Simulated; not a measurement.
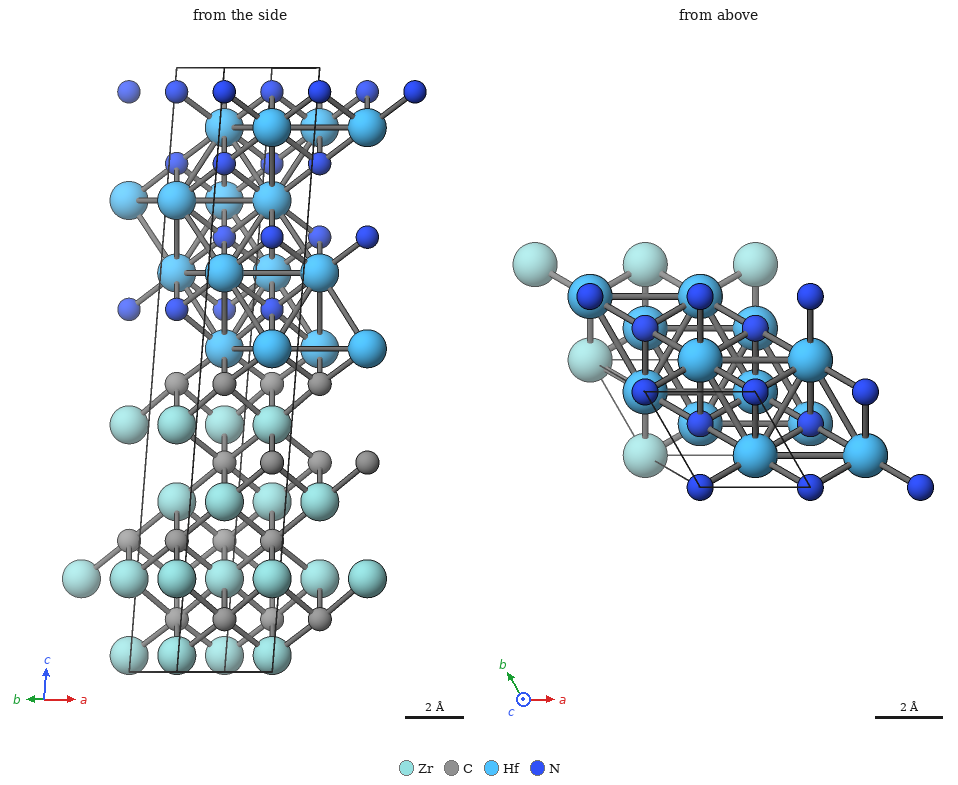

A ball-and-stick picture of a periodic stack of two materials, seen from the side and from above; the box is the simulation cell in a reduced setting, and 2×2 cells are drawn in the plane (a layer on the cell's face shows at both ends).

What does the stack consist of?

ZrC (1 1 1) (Fm-3m, 8 atoms) and HfN (1 1 1) (Fm-3m, 8 atoms).

Give the in-plane cell and the period of the stack.

The in-plane vectors are 3.30 and 3.30 Å long, those of ZrC, to which HfN is strained; the stack repeats after 20.9 Å.

The atoms and the stacking vector were relaxed with DFT PBEsol, scalar-relativistic, plane waves, PAW, the in-plane cell held. The two parents, named as they started, are listed structures, not always the stable forms, and thin layers can change their stacking on relaxation.

Time and hardware: the PBEsol cell relaxation behind this (16 atoms in its input) took 6.3 min of wall time on 2 threads (processor not recorded). The program was a development build.
